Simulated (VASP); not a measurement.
# Infrared lines of GaP

GaP (space group P6₃mc, No. 186), with a = 3.880 Å and c = 6.394 Å. Zone-centre modes computed with PBE in VASP, at the computed lattice constants. Each line is drawn with a width of 12 cm⁻¹, chosen for the plot; the lines are those of transverse modes, and the longitudinal ones of polar modes lie higher.

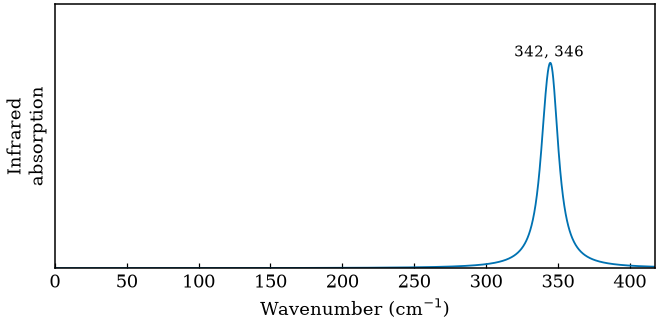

The primitive cell has four atoms, so there are 9 optical modes at the zone centre; they fall on six frequencies. In the infrared spectrum the mode at 345.9 cm⁻¹ is the strongest.

| frequency (cm⁻¹) | modes | infrared (strongest = 100) |
| --- | --- | --- |
| 75.8 | 2 | 0 |
| 224.2 | 1 | 0 |
| 335.5 | 2 | 0 |
| 341.9 | 1 | 59 |
| 345.9 | 2 | 100 |
| 355.2 | 1 | 0 |

Run time: 3.8 min on 8 MPI ranks of Intel Xeon 6975P-C (Granite Rapids), shared host (VASP, DFPT phonons and dielectric response, PBE, GaP, 4 atoms, k-mesh 10×10×6, cutoff 450 eV).
